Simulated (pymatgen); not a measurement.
# What a change of the lattice constants does to the lines of Ba₂In₂O₅

Ba₂In₂O₅ (space group I4/mmm, No. 139), a = 6.064 Å and c = 8.702 Å (computed by DFT). Kinematic patterns for Cu Kα radiation (1.5418 Å), computed for this cell and for copies with all axes scaled by +1.0 % and +2.0 %.

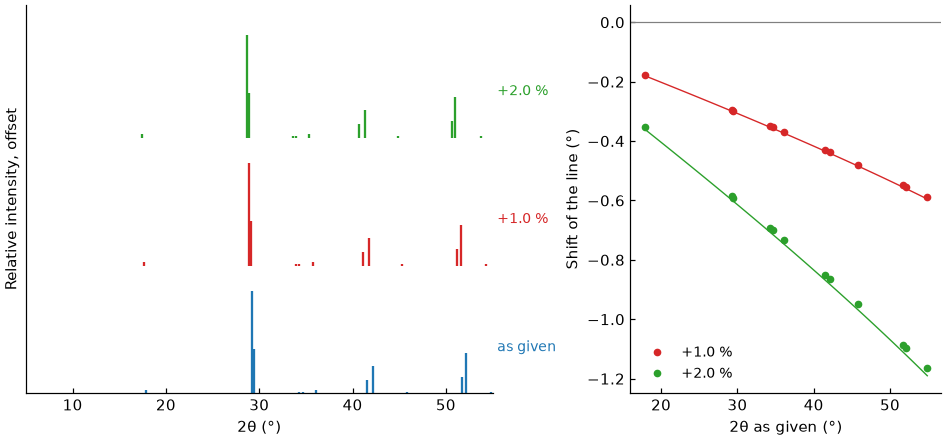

When every axis grows by 2.0 %, (101) at 17.83° moves by −0.35° and (105) at 54.88° by −1.16°. Differentiating Bragg's law gives Δ(2θ) = −2 tan θ · Δd/d (the curves on the right), so the same strain shifts lines at high angles most. That's why lattice constants are best taken from them. The run says nothing on whether this crystal structure is the stable one.

What the underlying runs cost (pymatgen, X-ray powder pattern, Ba2In2O5): 3 runs, 1.2 s each, on 1 thread of Arm Neoverse V2, shared host.
